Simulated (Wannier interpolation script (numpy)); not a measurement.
# Os under strain: spin Hall conductivity

Osmium (Os) in the hexagonal space group P6₃/mmc, a = 2.734 Å and c = 4.320 Å. Bands with spin–orbit coupling from PBE in Quantum ESPRESSO were turned into Wannier functions on 6 × 6 × 3 k-points and interpolated to 90 × 90 × 45 for the sum, with Fermi occupations at 300 K. Here σ^z_xy means spin along z carried along x by a field along y, in units of (ħ/e) S/cm; papers that use ħ/2e print twice the number. Here x lies along a and z along c. The other runs stretch or squeeze this cell along z and keep its volume.

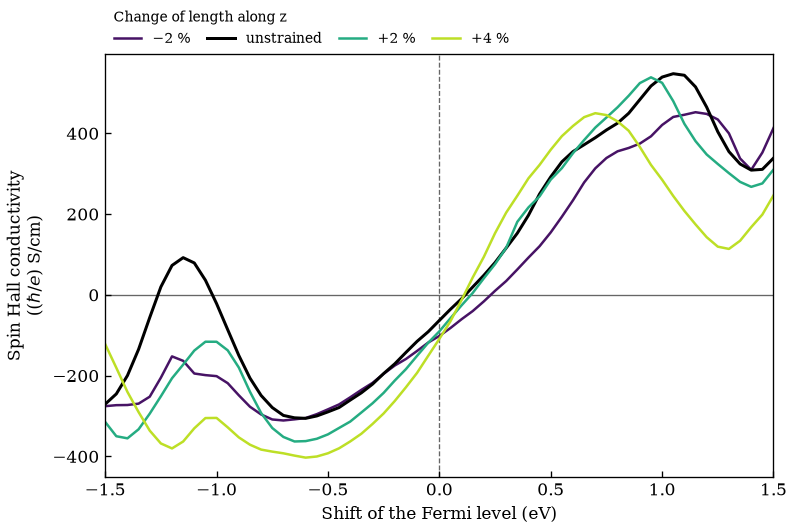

| change of length along z | spin Hall conductivity σ^z_xy at the Fermi level ((ħ/e) S/cm) |
| --- | --- |
| −2 % | −102 |
| unstrained | −63 |
| +2 % | −90 |
| +4 % | −109 |

At the Fermi level the spin Hall conductivity σ^z_xy doesn't change in one direction: it is highest, −63 (ħ/e) S/cm, in the unstrained cell and lowest, −109 (ħ/e) S/cm, at +4 %. Each curve has its own Fermi level as zero. Only the intrinsic part is computed, which comes from the bands of the perfect crystal; scattering at impurities adds to it in experiment.

Measured cost of this study's runs, whether or not they are used above (PBE, spin-orbit, Os, 2 atoms, cutoff 857.2 eV), on shared hosts:

| program | run | k-mesh | hardware | runs | wall time |
| --- | --- | --- | --- | --- | --- |
| Quantum ESPRESSO's pw.x | SCF | 9×9×5 | 4 MPI ranks of Intel Xeon Platinum 8559C (Emerald Rapids) | 4 | 17 to 23 s each |
| Quantum ESPRESSO's pw.x | states at fixed density | 6×6×3 | 4 MPI ranks of Intel Xeon Platinum 8559C (Emerald Rapids) | 4 | 60 to 74 s each |
| Wannier interpolation script | sums over meshes up to 90×90×45 | 6×6×3 | 4 threads of Intel Xeon Platinum 8559C (Emerald Rapids) | 4 | 41 to 42 s each |

Each time is that of one step. Some steps read the files of earlier runs, which need not all be listed here.
